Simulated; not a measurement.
# H4SSiZn: reading failed and doubtful runs

Aim: try 4 inputs for H4SSiZn as typed, read how each ends, and find what has to change.

The runs use an electronic-structure code, Gaussian basis; the settings change from run to run.

### Step 1. The relaxed structure

An earlier PBE0-D4 in a triple-zeta def2 set relaxation fixed the geometry.

7 atoms, charge 0, spin multiplicity 1.

Atoms are counted from 1 here; the program's logs count them from 0.

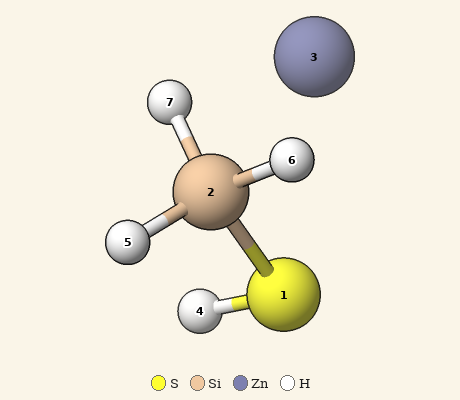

The structure; sulfur yellow, silicon light orange, zinc blue, hydrogen white; atoms are numbered from 1 in the order of the file.

### Step 2. Attempt 1

in.yaml

```yaml
crystal:
  periodic: [false, false, false]
  atoms:
    - {symbol: S, position_ang: [-1.726116, -0.430281, 0.020291]}
    - {symbol: Si, position_ang: [0.001957, 1.015601, -0.086685]}
    - {symbol: Zn, position_ang: [0.871326, -3.269246, 1.021017]}
    - {symbol: H, position_ang: [-1.664665, -0.853617, -1.285901]}
    - {symbol: H, position_ang: [0.100644, 1.944858, -1.226818]}
    - {symbol: H, position_ang: [0.209337, 1.200161, 1.307180]}
    - {symbol: H, position_ang: [1.092466, 0.166129, 0.009968]}
basis:
  gaussian: {orbitals: def2-mTZVP, fitting: {mean_field: cc-pVTZ-jkfit}}
magnetization: {spin_polarized: true, initial_magnetization: 0}
hamiltonian: {xc: {name: PBE-QIDH}}
```

On the command line:

```
dft run in.yaml --threads 2 --pin off --events-out ev --progress --plain --max-ram 4352MiB
```

Standard output:

```text
Functional definition: PBE-QIDH
  name "PBE-QIDH"
  cite "Brémond, Sancho-García, Pérez-Jiménez & Adamo, J. Chem. Phys. 141, 031101 (2014) doi:10.1063/1.4890314"
  cite "Perdew, Burke & Ernzerhof, Phys. Rev. Lett. 77, 3865 (1996) doi:10.1103/PhysRevLett.77.3865"
  parameter a = 3^(-1/3)
  parameter c = 1/3
  exchange = (1 - a)*pbe_x + a*exact_x
  correlation = (1 - c)*pbe_c + c*(mp2_os + mp2_ss)
Error: <dir> the basis set cc-pVTZ-JKFIT has no functions for Zn
```

Wall time 0.1 s (2 threads of Arm Neoverse N1, shared host).

Diagnosis: Refused before any calculation. The fitting set named has no entry for an element of this molecule. Cure: leave the fitting key out, or name a set that covers all elements and suits the basis. Its coordinates are also moved off the relaxed structure.

### Step 3. Attempt 2

in.yaml

```yaml
crystal:
  periodic: [false, false, false]
  atoms:
    - {symbol: S, position_ang: [-1.560657, -0.287915, -0.054287]}
    - {symbol: Si, position_ang: [0.265460, 0.825596, -0.038772]}
    - {symbol: Zn, position_ang: [-1.285794, -0.802868, -0.952796]}
    - {symbol: H, position_ang: [-1.335794, -0.852868, -1.252796]}
    - {symbol: H, position_ang: [0.316499, 1.796246, -1.160786]}
    - {symbol: H, position_ang: [0.261222, 1.543101, 1.257991]}
    - {symbol: H, position_ang: [1.446721, -0.071472, -0.118877]}
basis:
  gaussian: {orbitals: def2-TZVPD}
hamiltonian: {xc: {name: wPBEh}}
output: {forces: true}
```

Launched as before.

Standard output, cut to the lines that bear on the results:

```text
Functional definition: wPBEh
  name "wPBEh"
  cite "Heyd, Scuseria & Ernzerhof, J. Chem. Phys. 118, 8207 (2003) doi:10.1063/1.1564060"
  cite "Krukau, Vydrov, Izmaylov & Scuseria, J. Chem. Phys. 125, 224106 (2006) doi:10.1063/1.2404663"
  cite "Heyd & Scuseria, J. Chem. Phys. 120, 7274 (2004) doi:10.1063/1.1668634"
  cite "Ernzerhof & Perdew, J. Chem. Phys. 109, 3313 (1998) doi:10.1063/1.476928"
  cite "Perdew, Burke & Ernzerhof, Phys. Rev. Lett. 77, 3865 (1996) doi:10.1103/PhysRevLett.77.3865"
  parent pbe
[...]
1352 factors; their error is unknown
124 factors; integrals over basis functions are off by at most 7.6e-6 eV
[...]
mean field -66875.84567017 eV, -2457.6419983025 hartree, gradient 3.2e-5 eV, S^2 0.000000; 0 other end points of the search recorded, 0 dependent functions left out
[...]
reference -66875.84572557 eV, -2457.6420003384 hartree; 32, 32 occupied and 144, 144 virtual orbitals, 1352 factors
Total energy: -66875.84572557 eV, -2457.6420003384 hartree
Atom 0 at    -1.560657    -0.287915    -0.054287 Å, force   -58.898963   112.469607   196.620236 eV/Å
Atom 1 at     0.265460     0.825596    -0.038772 Å, force     1.001031     1.459627     1.124037 eV/Å
Atom 2 at    -1.285794    -0.802868    -0.952796 Å, force   390.202722   222.875647  1809.697175 eV/Å
Atom 3 at    -1.335794    -0.852868    -1.252796 Å, force  -332.035079  -336.451526 -2007.248918 eV/Å
Atom 4 at     0.316499     1.796246    -1.160786 Å, force    -0.194271    -0.151944    -0.026023 eV/Å
Atom 5 at     0.261222     1.543101     1.257991 Å, force     0.071675    -0.065829    -0.096687 eV/Å
Atom 6 at     1.446721    -0.071472    -0.118877 Å, force    -0.147116    -0.135583    -0.069821 eV/Å
Dipole moment:     0.231023     0.236073     0.302388 e Å
```

It took 13 s on 2 threads of Arm Neoverse N1, shared host; peak memory 0.52 GiB.

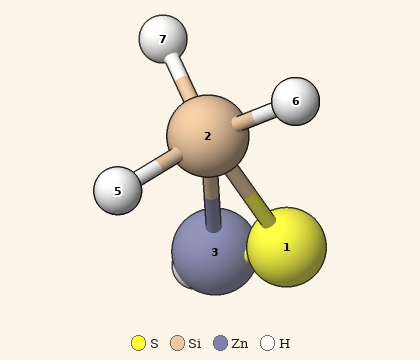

The geometry of this input.

What is wrong: The run converged, but a converged run isn't a right one. One atom was put on top of another. The shortest distance is 0.31 Å (Zn3–H4), against 1.34 Å in the relaxed molecule. Its energy is no property of the relaxed molecule. Cure: restore the atom's position.

### Step 4. Attempt 3

in.yaml

```yaml
crystal:
  periodic: [true, true, true]
  atoms:
    - {symbol: S, position_ang: [-1.638690, -0.302311, -0.057002]}
    - {symbol: Si, position_ang: [0.278733, 0.866876, -0.040711]}
    - {symbol: Zn, position_ang: [0.701137, -3.171722, 1.387919]}
    - {symbol: H, position_ang: [-1.402583, -0.895511, -1.315436]}
    - {symbol: H, position_ang: [0.332324, 1.886059, -1.218825]}
    - {symbol: H, position_ang: [0.274283, 1.620256, 1.320891]}
    - {symbol: H, position_ang: [1.519057, -0.075046, -0.124821]}
basis:
  gaussian: {orbitals: def2-mTZVP}
hamiltonian: {xc: {name: HSE06}}
scf: {lower_state_search: full}
```

Launched as before.

Standard output:

```text
Error: YAML parse error: error: line 2 column 3: crystal: missing field `lattice` (a structure is typed as `lattice` and `atoms`, a molecule's as `atoms` in Å alone, or read from a run's directory, `checkpoint`)
 --> <input>:2:3
  |
1 | crystal:
2 |   periodic: [true, true, true]
  |   ^ crystal: missing field `lattice` (a structure is typed as `lattice` and `atoms`, a molecule's as `atoms` in Å alone, or read from a run's directory, `checkpoint`)
3 |   atoms:
4 |     - {symbol: S, position_ang: [-1.638690, -0.302311, -0.057002]}
  |
```

Wall time 0.05 s (2 threads of Arm Neoverse N1, shared host).

What is wrong: Refused before any calculation. The molecule is marked periodic without a cell. Its coordinates are also moved off the relaxed structure. To mend it, set periodic to false, or give a lattice.

### Step 5. Attempt 4

in.yaml

```yaml
crystal:
  periodic: [false, false, false]
  atoms:
    - {symbol: S, position_ang: [-1.560657, -0.287915, -0.054287]}
    - {symbol: Si, position_ang: [0.265460, 0.825596, -0.038772]}
    - {symbol: Zn, position_ang: [0.667749, -3.020688, 1.321828]}
    - {symbol: H, position_ang: [-1.335794, -0.852868, -1.252796]}
    - {symbol: H, position_ang: [0.316499, 1.796246, -1.160786]}
    - {symbol: H, position_ang: [0.261222, 1.543101, 1.257991]}
    - {symbol: H, position_ang: [1.446721, -0.071472, -0.118877]}
basis:
  gaussian: {orbitals: cc-pVTZ, fitting: {mean_field: def2-universal-jkfit}}
hamiltonian: {xc: {name: B2PLYP}, dispersion: d2}
output: {forces: true}
```

The command is unchanged.

Standard output:

```text
Error: YAML parse error: error: line 13 column 47: hamiltonian.dispersion: `d2` is not `none`, `rvv10`, `d3bj`, `d3bjatm`, `d4` or a map `{method: …, s8: …, a1: …, a2_bohr: …}` (numbers without units, a2 in bohr) or `{method: …, functional: …}`
  --> <input>:13:47
   |
11 | basis:
12 |   gaussian: {orbitals: cc-pVTZ, fitting: {mean_field: def2-universal-jkfit}}
13 | hamiltonian: {xc: {name: B2PLYP}, dispersion: d2}
   |                                               ^ hamiltonian.dispersion: `d2` is not `none`, `rvv10`, `d3bj`, `d3bjatm`, `d4` or a map `{method: …, s8: …, a1: …, a2_bohr: …}` (numbers without units, a2 in bohr) or `{method: …, functional: …}`
14 | output: {forces: true}
   |
```

Wall time 0.05 s (2 threads of Arm Neoverse N1, shared host).

What is wrong: Refused before any calculation. d2 isn't among the dispersion terms that the program offers. Cure: name d3bj, d3bjatm, d4 or rvv10, or leave the key out.

### Step 6. How the tries ended

```
attempt                level      ended                                                               cause    time
      1  PBE-QIDH/def2-mTZVP    refused  the fitting set named has no entry for an element of this molecule   0.1 s
      2     wPBEh/def2-TZVPD  converged                                  one atom was put on top of another    13 s
      3     HSE06/def2-mTZVP    refused                      the molecule is marked periodic without a cell  0.05 s
      4       B2PLYP/cc-pVTZ    refused         d2 isn't among the dispersion terms that the program offers  0.05 s
```

In words: 3 refused, 1 converged. A refusal costs next to no computing time. The dangerous case is the input that converges on a wrong geometry, charge, spin, basis or grid: often only a look at the input shows it.
